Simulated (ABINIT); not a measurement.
# The band structure of K₂S

K₂S (space group Fm3̄m, No. 225), with a = 7.391 Å. The bands below were calculated in ABINIT with the PBE functional (a plane-wave cutoff of 898 eV). Dots are the computed points. Zero is the top of the valence band.

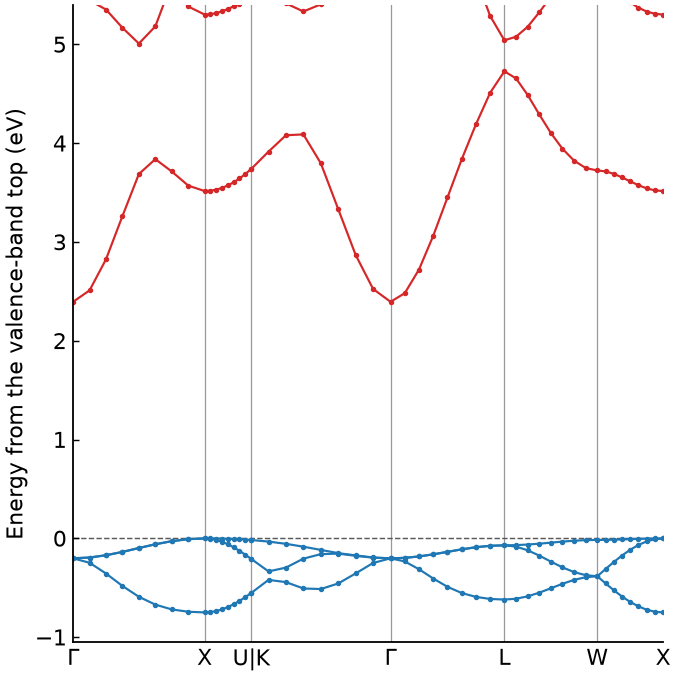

Along this path the valence-band top lies at X and the conduction-band bottom at Γ. That makes an indirect gap of 2.40 eV. Vertical transitions start at 2.60 eV, at Γ. The uppermost set of filled bands, three in number, spans 0.7 eV on these lines. PBE as a rule gives too small a gap, so the measured one is probably larger.

| point | highest filled (eV) | lowest empty (eV) | difference (eV) |
| --- | --- | --- | --- |
| Γ | −0.20 | 2.40 | 2.60 |
| X | 0.00 | 3.52 | 3.52 |
| U | −0.02 | 3.74 | 3.75 |
| K | −0.02 | 3.74 | 3.75 |
| L | −0.07 | 4.73 | 4.80 |
| W | −0.01 | 3.72 | 3.74 |

Wall times in the study that this comes from, which may hold more runs than are used here (ABINIT, PBE, K2S, 3 atoms, cutoff 33 Ha), all on 4 MPI ranks of Arm Neoverse V1, shared host:

| run | k-mesh | wall time |
| --- | --- | --- |
| SCF | 6×6×6 | 24 s |
| bands | – | 60 s |

Each time is that of one step. Some steps read the files of earlier runs, which need not all be listed here.
